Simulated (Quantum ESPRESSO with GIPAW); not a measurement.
# Chemical-shift anisotropy of ¹³C in C₂H₈BrN

C₂H₈BrN in the monoclinic space group P2₁/m. GIPAW with PBEsol, as programmed for Quantum ESPRESSO, gave the shielding tensors, after the atoms had been relaxed in the given cell. The plot shows what one of the C sites, C(2), would give in a powder that doesn't spin, from the shielding tensor alone; couplings to other nuclei are left out, and 0.75 ppm of broadening is added. No reference line is used, so all values count from the isotropic shift.

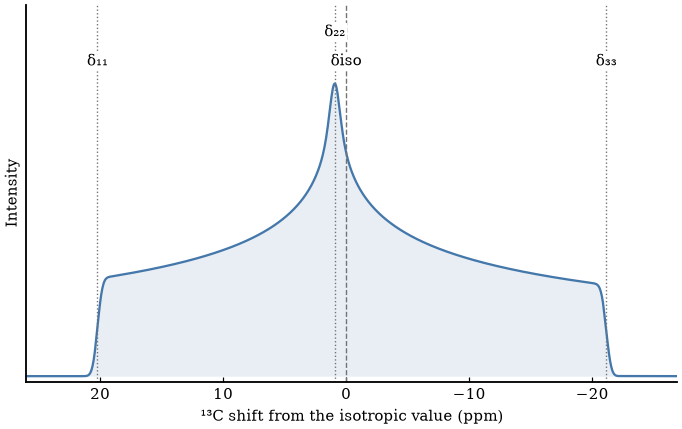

C(2) has one N, one C and two H at 1.10 to 1.51 Å. The pattern begins at δ₁₁ = 20.2 ppm, peaks at δ₂₂ = 0.9 ppm and ends at δ₃₃ = −21.1 ppm: the shifts with the field along each of the tensor's own axes. The span is 41.3 ppm and the skew 0.07. Fast spinning at the magic angle would gather all this into one line at zero, the mean of the three. The run says nothing on whether this crystal structure is the stable one.

Unless a measurement is named, the values are calculated.

Measured cost of this study's runs, whether or not they are used above (PBEsol, H8C2BrN, 24 atoms, k-mesh 4×3×2, cutoff 65 Ry), all on 4 MPI ranks of Intel Xeon Platinum 8259CL at 2.50GHz (Skylake/Cascade Lake), shared host:

| program | run | wall time |
| --- | --- | --- |
| Quantum ESPRESSO's pw.x | SCF | 90 s |
| Quantum ESPRESSO's gipaw.x | NMR shieldings | 17 min |

Each time is that of one step. Some steps read the files of earlier runs, which need not all be listed here.

[This study's Quantum ESPRESSO runs used a patched development version (8.0dev).]
